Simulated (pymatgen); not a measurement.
# Rb₂NiF₄: X-ray and neutron lines compared

Rb₂NiF₄, tetragonal, space group I4/mmm (No. 139), a = 4.084 Å and c = 13.658 Å (computed by DFT). Both patterns were computed from this one structure by kinematic theory, for Cu Kα₁ radiation (1.5406 Å) and neutrons of 1.594 Å (nuclear scattering alone). The axis d doesn’t depend on the wavelength, so lines of the same planes stand at the same place.

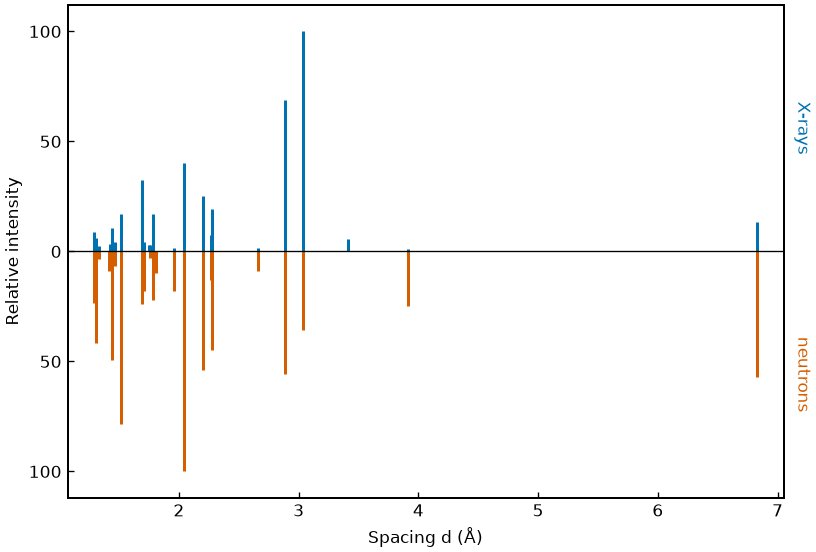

In the range that both cover, (103) (d = 3.040 Å) is the strongest line with X-rays and (200) (d = 2.042 Å) with neutrons. (206) goes from 17 % with X-rays to 79 % with neutrons. (103) goes from 100 % with X-rays to 36 % with neutrons. X-rays scatter from electrons, so Rb with 37 of them outweighs F with 9, and the atoms' scattering falls off towards small d. Neutrons scatter from nuclei, without such a fall-off, and with scattering lengths that have nothing to do with the number of electrons: 7.1 fm for Rb, 10.3 fm for Ni and 5.7 fm for F. The X-ray pattern was computed with B factors of 0.9 to 1.5 Å², the neutron pattern with B factors of 0.6 to 1.3 Å². Both patterns are scaled to their strongest line in the range shown, and some weak lines are left out. The run says nothing on whether this crystal structure is the stable one.

Measured cost of the runs behind these results (pymatgen, Rb2NiF4), all on 1 thread of Arm Neoverse N1, shared host:

| run | wall time |
| --- | --- |
| X-ray powder pattern | 2.7 s |
| neutron powder pattern | 2.5 s |
